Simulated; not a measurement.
# The substitutional impurity Cu_Zr in ZrO2 (P2_1/c) at charge +1

Aim: the structure, spin and electronic states of Cu_Zr in ZrO2 (P2_1/c) with charge +1. The model is a cell of 96 host atoms with 1 Zr taken out and 1 Cu put in.

Program: an electronic-structure code. Level of theory: plane-wave PAW DFT, r2SCAN; relaxation and single points of a defect supercell at fixed charge in a uniform background. Results are calculated unless marked as measured.

### 1. The structure

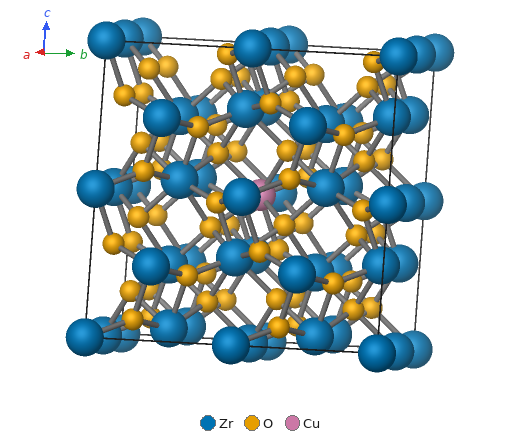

The cell as given, slightly off an axis (zirconium blue, oxygen orange, copper pink). Bonds to atoms that aren't drawn are left out. Some periodic images of atoms are drawn too.

The cell holds 96 atoms: 31 Zr, 64 O and 1 Cu. Its edges and angles: a = 10.304 Å, b = 10.454 Å, c = 10.658 Å, α = 90.0°, β = 99.4°, γ = 90.0°. It derives from ZrO2 (space group P2_1/c). Nearest the centre at fractional (0.638, 0.521, 0.605): Cu88 at 0.00 Å, O90 at 2.05 Å, O24 at 2.07 Å, O68 at 2.15 Å, O77 at 2.16 Å, O91 at 2.17 Å, O93 at 2.26 Å, O58 at 2.27 Å. The cell carries charge +1.

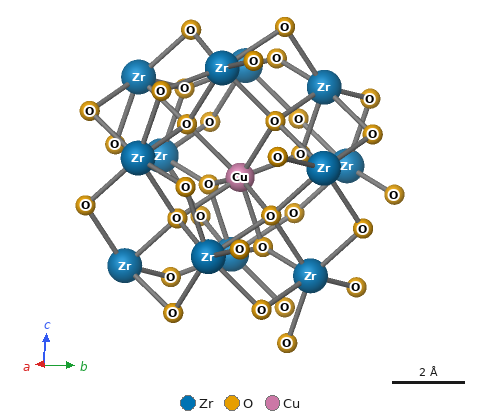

The atoms within 5 Å of the centre.

Known beforehand: the electronic dielectric constant, principal values (4.99, 5.46, 5.48), and the static one, principal values (17.55, 22.75, 24.92), computed on the host (DFPT, PBEsol, on the r2SCAN cell), and a cell off the functional's own equilibrium shifts the ionic part.

The cell's shortest repeat is 10.3 Å.

The total moment is held at 4 μB.

### 2. Geometry, r2SCAN

Each atom starts 0.05 Å or so off its site in a random direction. Forces are taken at one point at (¼, ¼, ¼). The cell holds 1 electron fewer than the neutral one, with a uniform background that keeps it neutral on the whole. The moment is locked at 4 μB to get this spin state; other moments, where tried, are runs of their own.

The input, qp1_M4.relax/input.yaml:

```yaml
crystal:
  lattice:
    - [10.30448712, 0.0, 0.00352834]
    - [0.0, 10.45403705, 0.0]
    - [-1.74354127, 0.0, 10.51483505]
  atoms:
    - { symbol: Zr, position: [0.36192815, 0.47894413, 0.39512011] }
    - { symbol: Zr, position: [0.36192815, 0.27105587, 0.14512011] }
[... 7 atom lines left out ...]
    - { symbol: O, position: [0.22480158, 0.37131398, 0.48895345] }
    - { symbol: O, position: [0.4653976, 0.33315554, 0.32798761] }
[... 1 atom line left out ...]
    - { symbol: Zr, position: [0.36192815, 0.47894413, 0.89512011] }
    - { symbol: Zr, position: [0.36192815, 0.27105587, 0.64512011] }
[... 8 atom lines left out ...]
    - { symbol: O, position: [0.4653976, 0.33315554, 0.82798761] }
    - { symbol: O, position: [0.4653976, 0.41684446, 0.57798761] }
[... 4 atom lines left out ...]
    - { symbol: O, position: [0.0346024, 0.58315554, 0.42201239] }
[... 3 atom lines left out ...]
    - { symbol: O, position: [0.27519842, 0.62131398, 0.26104655] }
[... 1 atom line left out ...]
    - { symbol: O, position: [0.4653976, 0.83315554, 0.32798761] }
[... 2 atom lines left out ...]
    - { symbol: Zr, position: [0.36192815, 0.77105587, 0.64512011] }
[... 2 atom lines left out ...]
    - { symbol: O, position: [0.0346024, 0.58315554, 0.92201239] }
    - { symbol: O, position: [0.0346024, 0.66684446, 0.67201239] }
    - { symbol: O, position: [0.27519842, 0.62868602, 0.51104655] }
[... 1 atom line left out ...]
    - { symbol: O, position: [0.27519842, 0.62131398, 0.76104655] }
[... 1 atom line left out ...]
    - { symbol: O, position: [0.4653976, 0.83315554, 0.82798761] }
    - { symbol: O, position: [0.4653976, 0.91684446, 0.57798761] }
    - { symbol: Zr, position: [0.86192815, 0.47894413, 0.39512011] }
[... 1 atom line left out ...]
    - { symbol: Zr, position: [0.63807185, 0.22894413, 0.35487989] }
[... 4 atom lines left out ...]
    - { symbol: O, position: [0.72480158, 0.37868602, 0.23895345] }
[... 1 atom line left out ...]
    - { symbol: O, position: [0.72480158, 0.37131398, 0.48895345] }
[... 2 atom lines left out ...]
    - { symbol: Zr, position: [0.86192815, 0.47894413, 0.89512011] }
    - { symbol: Zr, position: [0.86192815, 0.27105587, 0.64512011] }
    - { symbol: Zr, position: [0.63807185, 0.22894413, 0.85487989] }
[... 2 atom lines left out ...]
    - { symbol: O, position: [0.5346024, 0.16684446, 0.67201239] }
    - { symbol: O, position: [0.77519842, 0.12868602, 0.51104655] }
    - { symbol: O, position: [0.72480158, 0.37868602, 0.73895345] }
    - { symbol: O, position: [0.77519842, 0.12131398, 0.76104655] }
    - { symbol: O, position: [0.72480158, 0.37131398, 0.98895345] }
    - { symbol: O, position: [0.9653976, 0.33315554, 0.82798761] }
    - { symbol: O, position: [0.9653976, 0.41684446, 0.57798761] }
[... 2 atom lines left out ...]
    - { symbol: Zr, position: [0.63807185, 0.72894413, 0.35487989] }
[... 1 atom line left out ...]
    - { symbol: O, position: [0.5346024, 0.58315554, 0.42201239] }
    - { symbol: O, position: [0.5346024, 0.66684446, 0.17201239] }
    - { symbol: O, position: [0.77519842, 0.62868602, 0.01104655] }
[... 1 atom line left out ...]
    - { symbol: O, position: [0.77519842, 0.62131398, 0.26104655] }
    - { symbol: O, position: [0.72480158, 0.87131398, 0.48895345] }
[... 3 atom lines left out ...]
    - { symbol: Zr, position: [0.86192815, 0.77105587, 0.64512011] }
    - { symbol: Zr, position: [0.63807185, 0.72894413, 0.85487989] }
    - { symbol: Cu, position: [0.63807185, 0.52105587, 0.60487989], spin: 4.0 }
    - { symbol: O, position: [0.5346024, 0.58315554, 0.92201239] }
    - { symbol: O, position: [0.5346024, 0.66684446, 0.67201239] }
    - { symbol: O, position: [0.77519842, 0.62868602, 0.51104655] }
    - { symbol: O, position: [0.72480158, 0.87868602, 0.73895345] }
    - { symbol: O, position: [0.77519842, 0.62131398, 0.76104655] }
[... 2 atom lines left out ...]
    - { symbol: O, position: [0.9653976, 0.91684446, 0.57798761] }
  host:
    repeats: [2, 2, 2]
    atoms:
      - { symbol: Zr, position: [0.7238563, 0.95788826, 0.79024022] }
      - { symbol: Zr, position: [0.7238563, 0.54211174, 0.29024022] }
      # ... 10 more atoms of the perfect host
total_charge: 1
basis:
  ecutwfc: 500
  xc_grid: 2
hamiltonian:
  xc: r2scan
  pseudopotentials: { kind: paw, paw: { folder: soft_1 } }
kpoints:
  mp_grid: { grid: [1, 1, 1], shift: [0.25, 0.25, 0.25] }
magnetization:
  spin_polarized: true
  initial_magnetization: 4
  spin_locking: { lock_magnetization: hard }
scf:
  occupations: { method: fixed }
  max_iter: 60
output:
  forces: true
  charged_corrections:
    epsilon: [[5.41, 0.0, 0.17], [0.0, 5.46, 0.0], [0.17, 0.0, 5.06]]
    static_epsilon: [[24.57, 0.0, 1.56], [0.0, 22.75, 0.0], [1.56, 0.0, 17.9]]
    defect_position: [0.638072, 0.521056, 0.60488]
relax:
  f_tol: 0.02
  max_steps: 80
  random_displacement: { amplitude: 0.05, seed: 8538 }
checkpoint:
  write: "../qp1_M4.relax.run"
  compress: false
  write_wavefunctions: true
  write_every: 100000
```

Run with:

```console
> dft run input.yaml --threads 5 --pin off --max-ram 37683MiB --backend cuda --events-out ev --progress --plain --runs-dir out
```

Numbers of over 12 decimals in the logs are rounded to 6 here.

The log of the run:

```text
[... repeated set-up lines and file paths are left out, and long positions are rounded to six places ...]
Warning: This run holds its total moment fixed (magnetization.spin_locking.lock_magnetization: hard) and mixes its density by anderson or broyden (scf.mixing.algorithm, typed or taken by auto). [...]
Engine: dft, x86_64-unknown-linux-gnu
Pseudopotentials: kind: paw
Pseudopotential: Zr, paw, valence charge 12, recommended cutoff 500 eV (meta_gga), soft_1/Zr.paw
Pseudopotential: O, paw, valence charge 6, recommended cutoff 500 eV (meta_gga), soft_1/O.paw
Pseudopotential: Cu, paw, valence charge 19, recommended cutoff 500 eV (meta_gga), soft_1/Cu.paw
Functional definition: r2SCAN
  parameter k0 = 0.174
  parameter k1 = 0.065
  parameter a1 = 4.9479
  exchange = r2scan_x(k0 = k0, k1 = k1, a1 = a1)
  correlation = r2scan_c
device memory: the entry about to start is reckoned to put 9.9 GiB on a device that reports 54.3 GiB free
GPU FFT provider: cuFFT
GPU libraries: cuBLAS 13.8.2, cuFFT 12.4.0, cuSOLVER 12.3.4
Crystal: 96 atoms, lattice volume = 1132.759 Å³
Basis set: ecut = 500 eV, 28759 PW (Γ), exchange–correlation on 160×160×160 points (8 copies of the dense FFT grid, shifted against one another)
Bands: 485, of which v1, the nominal top of the filled ones, is band 387 counted from 1 (386 counted from 0)
Symmetry: 1 space group operations
k-points: 1
Non-local potential: Zr, projectors of the file, l = 0: 3, l = 1: 2, l = 2: 2, l = 3: 1
Non-local potential: O, projectors of the file, l = 0: 2, l = 1: 2, l = 2: 1
Non-local potential: Cu, projectors of the file, l = 0: 3, l = 1: 2, l = 2: 3, l = 3: 1
PAW form: soft (Blöchl's): semilocal exchange-correlation on the pseudo side does not see the compensation charge
PAW frozen core: Zr, regenerated for the run's functional (the file was generated under x = pbe(κ = 0.804, μ = 0.219515), c = pbe(β = 0.066725))
PAW frozen core: O, regenerated for the run's functional (the file was generated under x = pbe(κ = 0.804, μ = 0.219515), c = pbe(β = 0.066725))
PAW frozen core: Cu, regenerated for the run's functional (the file was generated under x = pbe(κ = 0.804, μ = 0.219515), c = pbe(β = 0.066725))
PAW one-centre angular grid: Zr, 590 points (default); XC on 160 Gauss nodes
PAW one-centre angular grid: O, 302 points (default); XC on 160 Gauss nodes
PAW one-centre angular grid: Cu, 590 points (default); XC on 160 Gauss nodes
Initial density: superposition of atomic densities (chi_scale 0.1, normalization cell, long waves kept (reshape's long-wave potential 0.20 eV rms))
Starting moments: Σ|m| = 4 μB on 1 of 96 sites
Initial wavefunctions: pseudopotential atomic-orbital guess
GPU buffer pool allocated for 512000 grid points (all kernels)
GPU transforms: local potential: pruned to the plane-wave sphere, on 75×80×80; band sums: pruned to the plane-wave sphere, on 80×80×80
Functional: x = r2scan, c = r2scan; τ floored in thin density (d = 2e-4 eV/Å³)
SCF iter   1: F=—  HF=-173260.050149 eV  |F-HF|=—  |Δ(HF+E_count)|=         —  Δρ=5.71e-2 (↑5.71e-2 ↓5.54e-2)  dr2=1.56e2  dr2_τ=2.38e0  dr2_m=3.36e-1  M=4.000 μB ∫|m|=4.032 μB  β_m=1.20  ethr=3.10e-3  ⟨swp⟩=5.0  Hψ=2683  notcnv=0  defer=184
preconditioner: auto → Resta (q_TF=auto, 2.561 Å⁻¹)  ε∞=5.2  [insulator: Δε(μ)=0.042 eV  Ē_g=12.222 eV  n_scr=316 (ndim 8)  ℏωp=25.1 eV  f_vac=0.000  ε∞_Penn≈5.2]
spin=Collinear: Resta preconditioning applied to the charge; magnetization (m = ρ↑ − ρ↓) channel mixes plain (no charge-response kernel on spin).
SCF iter   2: F=—  HF=-173257.181400 eV  |F-HF|=—  |Δ(HF+E_count)|=    2.87e0  Δρ=9.52e-2 (↑3.34e-2 ↓9.52e-2)  dr2=5.63e1  dr2_τ=5.88e-1  dr2_m=3.53e1  M=4.000 μB ∫|m|=4.082 μB  β_m=1.20  ethr=3.10e-3  ⟨swp⟩=4.0  Hψ=2417  notcnv=0  defer=188  κ⁻¹=1.0e0(r=1)
SCF iter   3: F=—  HF=-173245.626082 eV  |F-HF|=—  |Δ(HF+E_count)|=    1.16e1  Δρ=2.43e-2 (↑2.01e-2 ↓2.43e-2)  dr2=1.81e1  dr2_τ=2.31e-1  dr2_m=2.86e-1  M=4.000 μB ∫|m|=4.314 μB  β_m=1.20  ethr=3.10e-3  ⟨swp⟩=3.0  Hψ=2021  notcnv=0  defer=190  κ⁻¹=5.7e-2(r=2)
SCF iter   4: F=—  HF=-173251.842438 eV  |F-HF|=—  |Δ(HF+E_count)|=    6.22e0  Δρ=2.08e-2 (↑1.41e-2 ↓2.08e-2)  dr2=1.06e1  dr2_τ=1.20e-1  dr2_m=7.76e-1  M=4.000 μB ∫|m|=4.582 μB  β_m=1.20  ethr=2.34e-3  ⟨swp⟩=2.0  Hψ=1818  notcnv=0  defer=190  κ⁻¹=1.1e-2(r=3)
SCF iter   5: F=—  HF=-173255.247126 eV  |F-HF|=—  |Δ(HF+E_count)|=    3.40e0  Δρ=1.80e-2 (↑8.14e-3 ↓1.80e-2)  dr2=6.19e0  dr2_τ=6.83e-2  dr2_m=6.88e-1  M=4.000 μB ∫|m|=4.679 μB  β_m=1.20  ethr=1.37e-3  ⟨swp⟩=2.0  Hψ=1688  notcnv=0  defer=189  κ⁻¹=7.9e-3(r=4)
SCF iter   6: F=—  HF=-173255.377679 eV  |F-HF|=—  |Δ(HF+E_count)|=   1.31e-1  Δρ=1.06e-2 (↑6.82e-3 ↓1.06e-2)  dr2=2.51e0  dr2_τ=3.05e-2  dr2_m=1.70e-1  M=4.000 μB ∫|m|=4.615 μB  β_m=1.20  ethr=7.99e-4  ⟨swp⟩=1.5  Hψ=1040  notcnv=0  defer=190  κ⁻¹=2.5e-3(r=5)
SCF iter   7: F=—  HF=-173255.978262 eV  |F-HF|=—  |Δ(HF+E_count)|=   6.01e-1  Δρ=7.44e-3 (↑3.07e-3 ↓7.44e-3)  dr2=1.08e0  dr2_τ=1.73e-2  dr2_m=1.28e-1  M=4.000 μB ∫|m|=4.666 μB  β_m=1.20  ethr=3.25e-4  ⟨swp⟩=2.0  Hψ=1561  notcnv=0  defer=192  κ⁻¹=8.8e-4(r=6)
[...]
relax step  12: F+E_penalty+E_count = -173258.18710676 eV  Δ(F+E_penalty+E_count) = -2.156e-3 eV  max|allowed force component| = 2.737e-2 eV/Å  Δτ_max = 0.0092 Å  (8 SCF iters, dr2 threshold 2.07e-6 eV, accepted)
[...]
relax step  13: F+E_penalty+E_count = -173258.18756556 eV  Δ(F+E_penalty+E_count) = -4.588e-4 eV  max|allowed force component| = 1.800e-2 eV/Å  Δτ_max = 0.0036 Å  (8 SCF iters, accepted)
NSCF: frozen V_eff on 1 k-points
the band table was solved once a step of the walk had ended and its energy, with any forces and stress, was formed, with the checks that follow a solve (4959 applications of the Hamiltonian). They found nothing against the state; [...]
iter 1 solved again at ethr=8.96e-12 eV; its pass at ethr=3.10e-3 eV (dr2=6.94e-8 eV) is discarded
SCF iter   1: F=—  HF=-173258.187566 eV  |F-HF|=—  |Δ(HF+E_count)|=         —  Δρ=1.98e-6 (↑1.60e-6 ↓1.98e-6)  dr2=6.95e-8  dr2_τ=1.53e-9  dr2_m=3.93e-9  M=4.000 μB ∫|m|=4.519 μB  β_m=1.20  ethr=8.96e-12  ⟨swp⟩=2.0  Hψ=3466  notcnv=0
SCF iter   2: F=-173258.187566 eV  HF=-173258.187566 eV  |F-HF|=2.13e-8  |Δ(HF+E_count)|=   1.69e-8  Δρ=1.27e-6 (↑1.18e-6 ↓1.27e-6)  dr2=3.24e-8  dr2_τ=5.97e-10  dr2_m=3.20e-10  M=4.000 μB ∫|m|=4.519 μB  ethr=8.96e-12  ⟨swp⟩=3.0  Hψ=2336  notcnv=0
SCF 14 converged in 2 iterations: F = -173258.187566 eV  dr2 = 3.24e-8
NSCF: frozen V_eff on 1 k-points
the band table was solved once a step of the walk had ended and its energy, with any forces and stress, was formed, with the checks that follow a solve (3476 applications of the Hamiltonian). They found nothing against the state; [...]
SCF converged after 2 iterations
Stability not checked: this state was not tested for a lower state beside it, because the mixer in use, unlike msr1, does not test its closes by its own steps (another_mixer; see scf.mixing.algorithm and scf.lower_state_search)
Magnetization: 4.0000 μB (389.0000 up, 385.0000 down)
Absolute magnetization: 4.5185 μB (∫|ρ↑−ρ↓|, with the PAW one-centre terms)
Spin contamination: 0.0236 ħ² per cell (⟨S²⟩ above its minimum at these occupations)
Per-site moments (μB) at R_I (Å): [(-0.00261715, 0.846393), (-0.000252229, 0.852519), (0.000190197, 0.846223), [... 93 left out ...]
Free energy (F): -173258.187566 eV
Harris-Foulkes:  -173258.187566 eV  (|F-HF|=2.13e-8)
Internal energy: -173258.187566 eV  (E = F + TS)
E sigma→0 (E₀):  -173258.187566 eV
Fermi energy:    9.790973 (↑ 9.790973, ↓ 9.781219) eV
--- Per-component energies (eV) ---
  E_band       = -4148.174510
  E_kinetic    = 20936.244947
  E_local      = -45605.956589  (includes V_loc(G=0)·N_el)
  E_nonlocal   = 6402.185198
  E_hartree    = 16428.226035
  E_xc         = -9281.763680
  E_vxc        = -12976.660562  (∫ρ·V_xc dr)
  E_paw        = -104745.036777  (= ΣΔE_a)
  E_vpaw       = -6554.340633  (= ΣTr[D̂ρ^β])
  E_aug_tail   = 0.017390  (compensation charges beyond the density's cutoff)
  E_vtau       = 793.885108  (kinetic-family band-sum trace: ∫τ·v_τ [+ j·A + Jᵃ·Aᵃ] dr)
  E_ewald      = -57384.651754
  E_core_change = -7.452335  (= ΣΔE_core)
  E_smearing   = -0.000000  (= −TS)
  E_closure    = 0.000000  (closes the sum)
  E_deformation_potential = 19.907842  (in the stress; not in F)
  Σ components = -173258.187566   (vs F -173258.187566, Δ=0.00e0)
--- Forces (eV/Å), atoms counted from 1 ---
  atom   1  Zr     0.00446433     0.00111810     0.00180446
  atom   2  Zr     0.00257686     0.00217769    -0.00438979
  [... 21 atoms left out ...]
  atom  24  O     -0.00748872    -0.01221413    -0.00804695
  [... 33 atoms left out ...]
  atom  58  O     -0.00279083     0.00315039    -0.00163272
  [... 9 atoms left out ...]
  atom  68  O     -0.00149301     0.00588327    -0.00940841
  [... 8 atoms left out ...]
  atom  77  O      0.00066362     0.01107965     0.00400593
  [... 9 atoms left out ...]
  atom  87  Zr     0.00382123     0.00430076     0.00553065
  atom  88  Cu    -0.00641632    -0.00529556     0.00949627
  [... 1 atom left out ...]
  atom  90  O      0.00447371    -0.00307010    -0.00085346
  atom  91  O      0.00047306     0.00004785    -0.00270687
  [... 1 atom left out ...]
  atom  93  O     -0.00098613     0.00465372    -0.00043119
  [... 3 atoms left out ...]
  max |Σ_I F_I| component: 9.61e-4 eV/Å
--- Charged-cell corrections in eV (Makov–Payne, q = +1.000 e, ε = [[24.570, 0.000, 1.560], [0.000, 22.750, 0.000], [1.560, 0.000, 17.900]]) ---
  F (periodic)     = -173258.187566  (uncorrected; the corrections below are reported, never added to it)
  E_corr1          = +0.090423  (monopole, q²α_M/2ε̄L, of the cell on which ε is isotropic)
  F Makov-Payne    = -173258.097143  (F + E_corr1; no measured alignment; for a localised charge, not one spread in a band: unchecked)
  no potential alignment in this run, which stands beside a crystal: run the host's input off dft write-host-input, and read the two finished runs by dft place-levels (neither reads a slab, a wire or a sheet, whose cell leaves a vacuum)
--- Band table (eV) ---
  k-point 0 ↑: bands = ["-108.0199", "-63.8799", "-63.7670", "-63.6636", [... 477 left out ...] "17.3636", "17.4145", "17.4636", "17.4949"]
  k-point 0 ↓: bands = ["-106.1150", "-61.9590", "-61.9256", "-61.9170", [... 477 left out ...] "17.3879", "17.4243", "17.4915", "17.5133"]
--- Relaxed structure (13 steps of the walk, 11 accepted, 0 SCFs on fresh bases) ---
  F+E_penalty+E_count = -173258.18756556 eV   max|allowed force component| = 1.800e-2 eV/Å
  atoms:
    - { symbol: Zr, position: [0.360895, 0.478102, 0.394824] }
    - { symbol: Zr, position: [0.361298, 0.270678, 0.144164] }
    [... 21 atoms left out ...]
    - { symbol: O, position: [0.464173, 0.416989, 0.576034] }
    [... 33 atoms left out ...]
    - { symbol: O, position: [0.719974, 0.371306, 0.489887] }
    [... 9 atoms left out ...]
    - { symbol: O, position: [0.727275, 0.394971, 0.737726] }
    [... 8 atoms left out ...]
    - { symbol: O, position: [0.533789, 0.583942, 0.422738] }
    [... 9 atoms left out ...]
    - { symbol: Zr, position: [0.641514, 0.732465, 0.861882] }
    - { symbol: Cu, position: [0.629520, 0.505135, 0.579831] }
    [... 1 atom left out ...]
    - { symbol: O, position: [0.548682, 0.647873, 0.671359] }
    - { symbol: O, position: [0.772155, 0.624986, 0.519216] }
    [... 1 atom left out ...]
    - { symbol: O, position: [0.796344, 0.637316, 0.778458] }
    [... 3 atoms left out ...]
```

It took 35 s on 1 × NVIDIA H100 80GB HBM3 with 5 threads of AMD EPYC 7R13 (Zen 3), shared host; peak memory 3.2 GiB; 71 s of CPU time.

Relaxation path:

| step | energy less that of the first step (eV) | largest force component (eV/Å) |
| --- | --- | --- |
| 1 | 0.0000 | 1.7885 |
| 2 | -1.1393 | 0.8644 |
| 3 | -1.9435 | 0.6819 |
| 4 | -2.0526 | 0.3022 |
| 5 | -2.1127 | 0.2279 |
| 6 | -2.1192 | 0.5576 |
| 7 | -2.1755 | 0.2687 |
| 8 | -1.9117 | 1.1037 |
| 9 | -2.2024 | 0.1263 |
| 10 | -2.0613 | 0.6383 |
| 11 | -2.2082 | 0.0969 |
| 12 | -2.2103 | 0.0274 |
| 13 | -2.2108 | 0.0180 |

Relaxation steps 8, 10 were tried and not accepted.

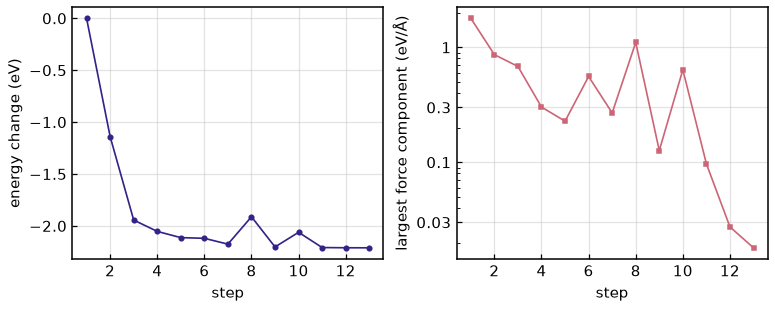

Energy and largest force along the relaxation.

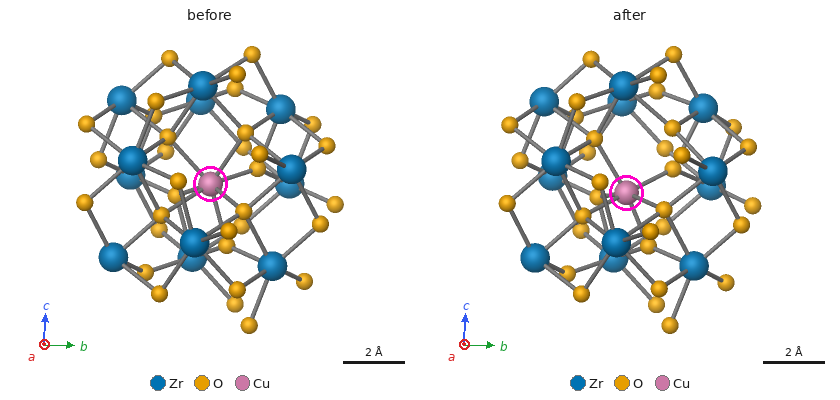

Before and after: the atoms that start within 5 Å of the centre. Cu88, which moves most, is ringed if it is among them.

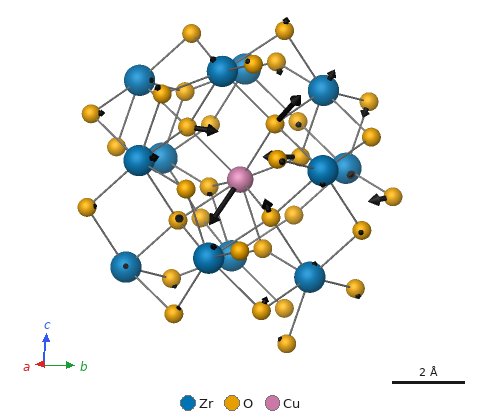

Displacements in the relaxation from the typed sites near the centre, exaggerated, the mean shift taken out; the longest in the cell stands for 0.32 Å.

The atoms that moved most (Å, from the sites as typed, ahead of the random displacement, the mean shift of all atoms taken out):

| atom | dx | dy | dz | length |
| --- | --- | --- | --- | --- |
| Cu88 | -0.049 | -0.167 | -0.265 | 0.317 |
| O93 | 0.183 | 0.167 | 0.182 | 0.307 |
| O90 | 0.142 | -0.199 | -0.008 | 0.244 |
| O68 | 0.023 | 0.170 | -0.014 | 0.172 |
| O48 | 0.062 | -0.117 | -0.029 | 0.136 |
| O91 | -0.050 | -0.039 | 0.084 | 0.106 |
| Zr87 | 0.019 | 0.036 | 0.072 | 0.083 |
| O47 | 0.031 | -0.018 | -0.066 | 0.075 |

The largest force component ends at 0.0180 eV/Å, within the tolerance of 0.02 eV/Å. The energy fell by 2.21 eV, counted from the randomly displaced start.

Neighbours of Cu88 at the end:

| atom | distance (Å) |
| --- | --- |
| O24 | 1.932 |
| O77 | 1.979 |
| O58 | 2.009 |
| O90 | 2.034 |
| O91 | 2.111 |
| O68 | 2.149 |
| O93 | 2.856 |
| Zr1 | 3.138 |

[end of part 1 of 2]

[Logs are printed without paths, hosts, clocks, repeated set-up lines and the standing remarks that a program may print on its own settings, such as how far it seeks lower states.]

[Hosts, paths, dates, database ids (printed as entryN), source tags and the programs' standing remarks are cut or masked in the printed files.]

[A defect's name tells the site on which it was built; relaxed atoms can leave that site.]

[For some hosts the program warned that the k-mesh of the response run may be too coarse for force constants and the static dielectric constant; such warnings are not shown here.]
